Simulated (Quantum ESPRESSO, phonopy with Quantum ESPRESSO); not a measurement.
# BAs (F-43m): a volume series of phonon spectra, part 6 of 8

Aim: how the vibrations of BAs shift with volume, and the expansion that follows.

What experiment has found for this phase:
- volume expansion coefficient 11.55 1e-6/K near room temperature (given in “Basic Physical Properties of Cubic Boron Arsenide (three times its linear coefficient)”, 2019, arxiv:1911.11281)
- volume expansion coefficient 10.8 1e-6/K near room temperature (given in “Thermal expansion coefficients of high thermal conducting BAs and BP materials (three times its linear coefficient)”, 2019, arxiv:1906.04101)

Quantum ESPRESSO 7.5; DFT LDA, scalar-relativistic, plane waves, GBRV ultrasoft pseudopotentials.

So far. Step 5 (Zone-centre response): The Born charges sum to zero within 1.9e-4 e; the rest is removed before use. Acoustic frequencies in this log differ from zero by the error of the sum rule, which ph.x does not impose. Step 6 (Forces on a displaced cell): At this level the gap is 1.14 eV on the k-mesh of the self-consistent run, which can miss the band edges.

**8. Lattice dynamics at this volume, V/V0 1**

This step: DFT LDA, scalar-relativistic, plane waves, GBRV ultrasoft pseudopotentials (phonopy with Quantum ESPRESSO 4.10.0 / 7.5).

It took 9.1 min on 8 threads of Arm Neoverse V1, shared host.

Numbers from this step:

```
point group                              : -43m
highest frequency                        : 740.5 cm⁻¹
Debye temperature from the second moment : 941 K
lowest frequency on the path             : 0 cm⁻¹
zero-point energy                        : 0.1655 eV/cell
Γ frequencies                            : 0, 0, 0, 704.5, 704.5, 704.5 cm⁻¹ (negative: imaginary)
```

Phonopy, LO-TO term from ph.x's tensors. Phonon branches along the path, in cm⁻¹:

```
    point  branch 1  branch 2  branch 3  branch 4  branch 5  branch 6
        Γ         0         0         0       704       704       708
        X       189       189       320       632       632       740
        U       186       244       291       636       645       727
jump to K       186       244       291       636       645       727
        Γ         0         0         0       704       704       708
        L       138       138       312       677       677       714
        W       214       250       275       632       649       722
        X       189       189       320       632       632       740
```

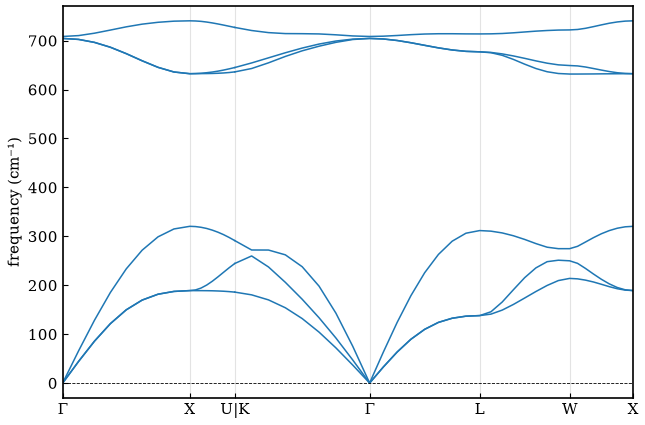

Phonon branches along the path.

Harmonic. Thermo, by row:

```
T (K)  F_vib (meV/atom)  S (J/mol-atom/K)  C_V (J/mol-atom/K)
    0             82.75                 0                   0
   50             82.68             0.558               1.782
  100             81.75             3.279               6.429
  150             79.21             6.547               9.768
  200             74.98             9.749               12.57
  250             69.12             12.82               14.97
  300             61.72             15.73               16.91
  350             52.85             18.45               18.42
  400             42.63             20.99               19.59
  450             31.13             23.35                20.5
  500             18.45             25.55               21.21
  550              4.67              27.6               21.77
  600            -10.13             29.52               22.22
  650             -25.9             31.31               22.58
  700            -42.56             32.99               22.88
  750            -60.08             34.58               23.13
  800            -78.39             36.08               23.33
  850            -97.46              37.5                23.5
  900            -117.2             38.85               23.65
  950            -137.7             40.13               23.78
 1000            -158.8             41.35               23.89
```

The modes has structure finer than the step of the table below, so its rows give means over 50 cm⁻¹, whole bins alone (the curve runs from -10 to 773 cm⁻¹). Peaks (cm⁻¹: height): As 186.9: 0.0235, 285.3: 0.0227, 674.2: 0.00313; B 664.3: 0.0351, 718.5: 0.0462.

Phonopy on the run's constants, 21x21x21 mesh, Gaussian sigma 5.6 cm⁻¹. The modes by wavenumber; means over each step; values in 1/cm⁻¹/cell:

```
wavenumber (cm⁻¹)       As        B
               50   5.6e-4   7.8e-5
              100  0.00300   3.8e-4
              150   0.0138  0.00143
              200   0.0168  0.00129
              250  0.00957   4.6e-4
              300   0.0125   1.7e-4
              350   2.6e-5        0
              400        0        0
              450        0        0
              500        0        0
              550        0        0
              600   1.3e-5   2.0e-4
              650  0.00189   0.0274
              700  0.00170   0.0224
```

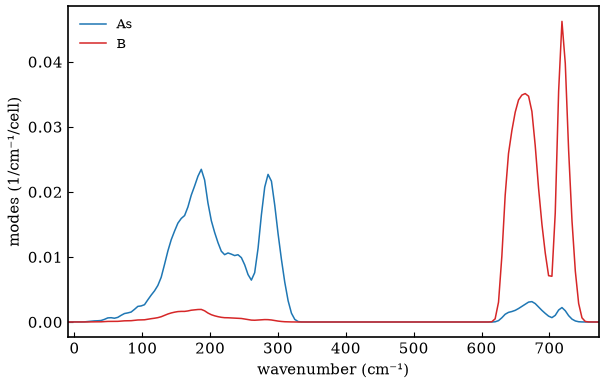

Modes, plotted against wavenumber.

No LO-TO term. Modes at Γ, with each element's share of the kinetic energy:

```
mode  frequency (cm⁻¹)  symmetry  B %  As %
   1               0.0        T2   13    87
   2               0.0        T2   13    87
   3               0.0        T2   13    87
   4             704.5        T2   87    13
   5             704.5        T2   87    13
   6             704.5        T2   87    13
```

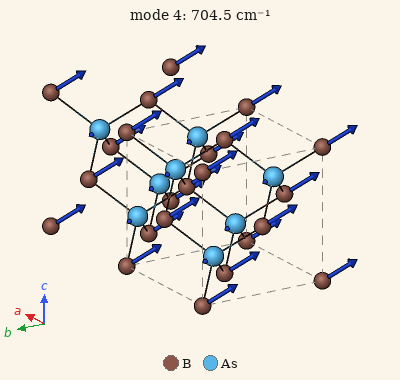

Displacement patterns of mode 4 at Γ; arrows are exaggerated. Bonds to atoms that aren't drawn are left out. 2×1×1 conventional cells are drawn. Some periodic images of atoms are drawn too.

No mode is imaginary beyond numerical noise along the path.

The time given is that of the 2 pw.x runs on displaced cells behind this step, not all of which are shown.

**9. Self-consistent run, V/V0 1.015**

A tight ground state at this cell gives the energy and pressure of this member.

This step: DFT LDA, scalar-relativistic, plane waves, GBRV ultrasoft pseudopotentials (Quantum ESPRESSO 7.5).

System of this step: BAs. It takes space group F-43m (No. 216, cubic). Conventional cell: a = 4.766 Å, b = 4.766 Å, c = 4.766 Å, α = 90.00°, β = 90.00°, γ = 90.00°. Nearest to B lie 4 As at 2.06 Å. As has 4 B at 2.06 Å nearest. Farther neighbours are not listed.

scf.in reads:

```
&CONTROL
  calculation = 'scf'
  prefix      = 'x'
  outdir      = './tmp'
  pseudo_dir  = './pseudo'
  tprnfor     = .true.
  tstress     = .true.
/
&SYSTEM
  ibrav       = 0
  nat         = 2
  ntyp        = 2
  ecutwfc     = 30.0
  ecutrho     = 180.0
  occupations = 'fixed'
  nbnd        = 6
/
&ELECTRONS
  conv_thr         = 1.0d-12
  mixing_beta      = 0.7
  electron_maxstep = 100
/
ATOMIC_SPECIES
 B      10.8100  B.upf
 As     74.9216  As.upf
CELL_PARAMETERS angstrom
     0.000000000    2.383058382    2.383058382
     2.383058382    0.000000000    2.383058382
     2.383058382    2.383058382    0.000000000
ATOMIC_POSITIONS crystal
 B      0.000000000   0.000000000   0.000000000
 As     0.250000000   0.250000000   0.250000000
K_POINTS automatic
 12 12 12 0 0 0
```

On the command line:

```bash
OMP_NUM_THREADS=1 mpirun -n 8 pw.x -nk 8 -in scf.in > scf.out
```

The program printed:

```text
[banner, memory and clock lines left out]
Program PWSCF v.7.5

     Message from routine setup:
     using ibrav=0 with symmetry is DISCOURAGED, use correct ibrav instead

     G-vector sticks info

     bravais-lattice index     =            0
     lattice parameter (alat)  =       6.3687  a.u.
     unit-cell volume          =     182.6546 (a.u.)^3
     number of atoms/cell      =            2
     number of atomic types    =            2
     number of electrons       =         8.00
[...]
atom    2 type  2   force =    -0.00000000   -0.00000000    0.00000000

     Total force =     0.000000     Total SCF correction =     0.000000

     Computing stress (Cartesian axis) and pressure

          total   stress  (Ry/bohr**3)                   (kbar)     P=      -22.13
[...]
-0.00000000  -0.00015047  -0.00000000           -0.00      -22.13       -0.00
  -0.00000000  -0.00000000  -0.00015047           -0.00       -0.00      -22.13

     XML data file, charge density, pseudopotentials, collected wavefunctions
[key lines of the parts left out:]
!    total energy              =     -46.19066181 Ry
convergence has been achieved in  11 iterations
```

Elapsed: 1.8 s, on 8 MPI ranks.

At this level the gap is 1.12 eV on the k-mesh of the self-consistent run, which can miss the band edges.

**10. Zone-centre response**

In a polar crystal the Born charges and ε∞ give the long-range dipole term that a finite supercell misses.

ph.in reads:

```
phonons
&INPUTPH
  prefix = 'x'
  outdir = './tmp'
  fildyn = 'x.dyn'
  tr2_ph = 1.0d-18
  epsil  = .true.
/
0.000000000 0.000000000 0.000000000
```

scf.in is that of step 9.

On the command line:

```bash
OMP_NUM_THREADS=1 mpirun -n 8 ph.x -nk 8 -in ph.in > ph.out
```

The program printed:

```text
[banner, memory and clock lines left out]
Program PHONON v.7.5

     ./tmp/x.save/

     IMPORTANT: XC functional enforced from input :
     Exchange-correlation= PZ
                           (   1   1   0   0   0   0   0)
     Any further DFT definition will be discarded
     Please, verify this is what you really want

     G-vector sticks info

     Reading collected, re-writing distributed wavefunctions in ./tmp/

     Number and degeneracy of irreps per q-point
       N         xq(1)         xq(2)         xq(3)   N irreps
[...]
freq (    1) =      -0.283830 [THz] =      -9.467539 [cm-1]
     freq (    2) =      -0.283830 [THz] =      -9.467539 [cm-1]
     freq (    3) =      -0.283830 [THz] =      -9.467539 [cm-1]
     freq (    4) =      20.783741 [THz] =     693.270975 [cm-1]
     freq (    5) =      20.783741 [THz] =     693.270975 [cm-1]
     freq (    6) =      20.783741 [THz] =     693.270975 [cm-1]
 **************************************************************************

     Mode symmetry, T_d (-43m)  point group:

     freq (   1-   3) =         -9.5  [cm-1]   --> T_2  G_15 P_4   I+R
     freq (   4-   6) =        693.3  [cm-1]   --> T_2  G_15 P_4   I+R
```

It took 15 s on 8 MPI ranks; 1.9 min of CPU time.

ε∞:

```
9.75 0.00 0.00
0.00 9.75 0.00
0.00 0.00 9.75
```

The Born charges sum to zero within 1.8e-4 e; the rest is removed before use. Acoustic frequencies in this log differ from zero by the error of the sum rule, which ph.x does not impose.

**11. A displaced supercell**

One atom (for the harmonic constants) or a pair of atoms (for the cubic ones) is moved by a few hundredths of an ångström; the forces on all atoms give a column of force constants. The threshold is tight because the forces are small.

System of this step: BAs. The cell holds 54 atoms: 27 B and 27 As. Cell: a = 10.110 Å, b = 10.110 Å, c = 10.110 Å, α = 60.0°, β = 60.0°, γ = 60.0°. It derives from BAs, repeated 3×3×3.

disp-00001.in reads:

```
&CONTROL
  calculation = 'scf'
  prefix      = 'x'
  outdir      = './tmp'
  pseudo_dir  = './pseudo'
  tprnfor     = .true.
  disk_io     = 'none'
/
&SYSTEM
  ibrav       = 0
  nat         = 54
  ntyp        = 2
  ecutwfc     = 30.0
  ecutrho     = 180.0
  occupations = 'fixed'
  nbnd        = 110
/
&ELECTRONS
  conv_thr         = 1.0d-11
  mixing_beta      = 0.7
  electron_maxstep = 100
/
ATOMIC_SPECIES
 B      10.8100  B.upf
 As     74.9216  As.upf
CELL_PARAMETERS angstrom
     0.000000000    7.149175146    7.149175146
     7.149175146    0.000000000    7.149175146
     7.149175146    7.149175146    0.000000000
ATOMIC_POSITIONS crystal
 B      0.001978149   0.000000000   0.000000000
 B      0.333333333   0.000000000   0.000000000
 B      0.666666667   0.000000000   0.000000000
 B      0.000000000   0.333333333   0.000000000
 B      0.333333333   0.333333333   0.000000000
 B      0.666666667   0.333333333   0.000000000
 B      0.000000000   0.666666667   0.000000000
 B      0.333333333   0.666666667   0.000000000
 B      0.666666667   0.666666667   0.000000000
 B      0.000000000   0.000000000   0.333333333
 B      0.333333333   0.000000000   0.333333333
 B      0.666666667   0.000000000   0.333333333
 B      0.000000000   0.333333333   0.333333333
 B      0.333333333   0.333333333   0.333333333
 B      0.666666667   0.333333333   0.333333333
 B      0.000000000   0.666666667   0.333333333
 B      0.333333333   0.666666667   0.333333333
 B      0.666666667   0.666666667   0.333333333
 B      0.000000000   0.000000000   0.666666667
 B      0.333333333   0.000000000   0.666666667
 B      0.666666667   0.000000000   0.666666667
 B      0.000000000   0.333333333   0.666666667
 B      0.333333333   0.333333333   0.666666667
 B      0.666666667   0.333333333   0.666666667
 B      0.000000000   0.666666667   0.666666667
 B      0.333333333   0.666666667   0.666666667
 B      0.666666667   0.666666667   0.666666667
 As     0.083333333   0.083333333   0.083333333
 As     0.416666667   0.083333333   0.083333333
 As     0.750000000   0.083333333   0.083333333
 As     0.083333333   0.416666667   0.083333333
 As     0.416666667   0.416666667   0.083333333
 As     0.750000000   0.416666667   0.083333333
 As     0.083333333   0.750000000   0.083333333
 As     0.416666667   0.750000000   0.083333333
 As     0.750000000   0.750000000   0.083333333
 As     0.083333333   0.083333333   0.416666667
 As     0.416666667   0.083333333   0.416666667
 As     0.750000000   0.083333333   0.416666667
 As     0.083333333   0.416666667   0.416666667
 As     0.416666667   0.416666667   0.416666667
 As     0.750000000   0.416666667   0.416666667
 As     0.083333333   0.750000000   0.416666667
 As     0.416666667   0.750000000   0.416666667
 As     0.750000000   0.750000000   0.416666667
 As     0.083333333   0.083333333   0.750000000
 As     0.416666667   0.083333333   0.750000000
 As     0.750000000   0.083333333   0.750000000
 As     0.083333333   0.416666667   0.750000000
 As     0.416666667   0.416666667   0.750000000
 As     0.750000000   0.416666667   0.750000000
 As     0.083333333   0.750000000   0.750000000
 As     0.416666667   0.750000000   0.750000000
 As     0.750000000   0.750000000   0.750000000
K_POINTS automatic
 3 3 3 0 0 0
```

On the command line:

```bash
OMP_NUM_THREADS=1 mpirun -n 4 pw.x -nk 4 -in disp-00001.in > disp-00001.out
```

The program printed:

```text
[banner, memory and clock lines left out]
Program PWSCF v.7.5

     Message from routine setup:
     using ibrav=0 with symmetry is DISCOURAGED, use correct ibrav instead

     G-vector sticks info

     bravais-lattice index     =            0
     lattice parameter (alat)  =      19.1060  a.u.
     unit-cell volume          =    4931.6745 (a.u.)^3
     number of atoms/cell      =           54
     number of atomic types    =            2
     number of electrons       =       216.00
[...]
atom    1 type  1   force =    -0.00035209   -0.00925681   -0.00925681
     atom    2 type  1   force =     0.00021990    0.00030591    0.00030591
     atom    3 type  1   force =    -0.00021603    0.00029176    0.00029176
[...]
atom   53 type  2   force =     0.00008007   -0.00001220   -0.00001220
     atom   54 type  2   force =     0.00000008   -0.00002386   -0.00002386

     Total force =     0.015441     Total SCF correction =     0.000001
     Message from routine punch:
     Nothing written, as per user request (disk_io='none')
[key lines of the parts left out:]
!    total energy              =   -1247.14536236 Ry
convergence has been achieved in  17 iterations
```

Run time: 9.3 min. Hardware: 4 MPI ranks.

**12. Lattice dynamics at this volume, V/V0 1.015**

This step: DFT LDA, scalar-relativistic, plane waves, GBRV ultrasoft pseudopotentials (phonopy with Quantum ESPRESSO 4.10.0 / 7.5).

Run time: 9.4 min. Hardware: 8 threads; 75 min of CPU time.

Phonopy, LO-TO term from ph.x's tensors. Phonon branches along the path, in cm⁻¹:

```
    point  branch 1  branch 2  branch 3  branch 4  branch 5  branch 6
        Γ         0         0         0       694       694       697
        X       189       189       316       618       618       728
        U       186       242       287       623       632       714
jump to K       186       242       287       623       632       714
        Γ         0         0         0       694       694       697
        L       138       138       306       665       665       701
        W       212       248       270       617       637       708
        X       189       189       316       618       618       728
```

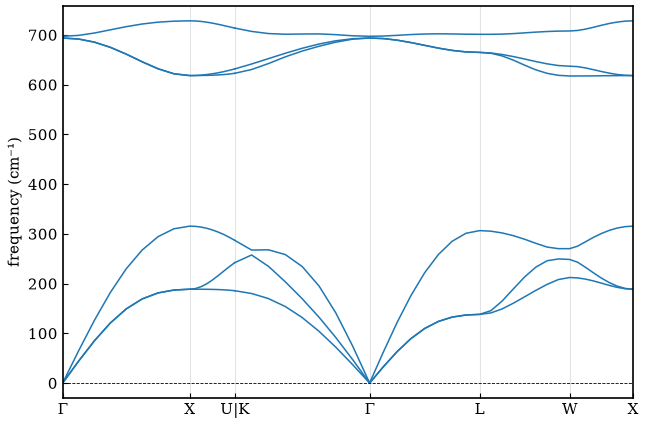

Phonon branches along the path.

No mode is imaginary beyond numerical noise along the path. The highest zone-centre mode (no LO–TO term) moved by -1.5 % for a volume change of +1.5 %.

The time given is that of the 2 pw.x runs on displaced cells behind this step, not all of which are shown.

**13. Ground state at this cell, V/V0 0.985**

A tight ground state at this cell gives the energy and pressure of this member.

This step: DFT LDA, scalar-relativistic, plane waves, GBRV ultrasoft pseudopotentials (Quantum ESPRESSO 7.5).

System of this step: BAs. Symmetry: F-43m, No. 216, cubic system. Conventional cell: a = 4.719 Å, b = 4.719 Å, c = 4.719 Å, α = 90.00°, β = 90.00°, γ = 90.00°. B has 4 As at 2.04 Å nearest. Nearest to As lie 4 B at 2.04 Å. Farther neighbours are not listed.

Edit scf.in of step 10 so:

```diff
@@ -26,5 +26,5 @@
 CELL_PARAMETERS angstrom
-     0.000000000    2.383058382    2.383058382
-     2.383058382    0.000000000    2.383058382
-     2.383058382    2.383058382    0.000000000
+     0.000000000    2.359344785    2.359344785
+     2.359344785    0.000000000    2.359344785
+     2.359344785    2.359344785    0.000000000
 ATOMIC_POSITIONS crystal
```

On the command line:

```bash
OMP_NUM_THREADS=1 mpirun -n 8 pw.x -nk 8 -in scf.in > scf.out
```

The program printed:

```text
[banner, memory and clock lines left out]
Program PWSCF v.7.5

     Message from routine setup:
     using ibrav=0 with symmetry is DISCOURAGED, use correct ibrav instead

     G-vector sticks info

     bravais-lattice index     =            0
     lattice parameter (alat)  =       6.3053  a.u.
     unit-cell volume          =     177.2560 (a.u.)^3
     number of atoms/cell      =            2
     number of atomic types    =            2
     number of electrons       =         8.00
[...]
atom    2 type  2   force =    -0.00000000    0.00000000   -0.00000000

     Total force =     0.000000     Total SCF correction =     0.000000

     Computing stress (Cartesian axis) and pressure

          total   stress  (Ry/bohr**3)                   (kbar)     P=       22.50
[...]
0.00000000   0.00015293   0.00000000            0.00       22.50        0.00
   0.00000000   0.00000000   0.00015293            0.00        0.00       22.50

     XML data file, charge density, pseudopotentials, collected wavefunctions
[key lines of the parts left out:]
!    total energy              =     -46.19041662 Ry
convergence has been achieved in  11 iterations
```

Wall time 1.8 s (8 MPI ranks).

The run ends at a pressure of 2.25 GPa.

**14. Zone-centre response**

In a polar crystal the Born charges and ε∞ give the long-range dipole term that a finite supercell misses.

ph.in is that of step 10.

scf.in is that of step 13.

On the command line:

```bash
OMP_NUM_THREADS=1 mpirun -n 8 ph.x -nk 8 -in ph.in > ph.out
```

The program printed:

```text
[banner, memory and clock lines left out]
Program PHONON v.7.5

     ./tmp/x.save/

     IMPORTANT: XC functional enforced from input :
     Exchange-correlation= PZ
                           (   1   1   0   0   0   0   0)
     Any further DFT definition will be discarded
     Please, verify this is what you really want

     G-vector sticks info

     Reading collected, re-writing distributed wavefunctions in ./tmp/

     Number and degeneracy of irreps per q-point
       N         xq(1)         xq(2)         xq(3)   N irreps
[...]
freq (    1) =      -0.297521 [THz] =      -9.924220 [cm-1]
     freq (    2) =      -0.297521 [THz] =      -9.924220 [cm-1]
     freq (    3) =      -0.297521 [THz] =      -9.924220 [cm-1]
     freq (    4) =      21.437221 [THz] =     715.068726 [cm-1]
     freq (    5) =      21.437221 [THz] =     715.068726 [cm-1]
     freq (    6) =      21.437221 [THz] =     715.068726 [cm-1]
 **************************************************************************

     Mode symmetry, T_d (-43m)  point group:

     freq (   1-   3) =         -9.9  [cm-1]   --> T_2  G_15 P_4   I+R
     freq (   4-   6) =        715.1  [cm-1]   --> T_2  G_15 P_4   I+R
```

Wall time 15 s (8 MPI ranks); 1.9 min of CPU time.

ε∞:

```
9.64 0.00 0.00
0.00 9.64 0.00
0.00 0.00 9.64
```

The Born charges sum to zero within 4.4e-4 e; the rest is removed before use. Acoustic frequencies in this log differ from zero by the error of the sum rule, which ph.x does not impose.

(Part 6 of 8 ends here.)

[Logs are printed without paths, hosts, clocks, repeated set-up lines and the standing remarks that a program may print on its own settings, such as how far it seeks lower states.]

[Hosts, paths, dates, database ids (printed as entryN), source tags and the programs' standing remarks are cut or masked in the printed files.]

[A step with changed settings may run another functional than the one named; its input shows which.]

[Pressures of single members of a volume series are the stress at the run's cutoff; with an incomplete basis they can lie off −dE/dV of the same runs, and they are not shown converged.]
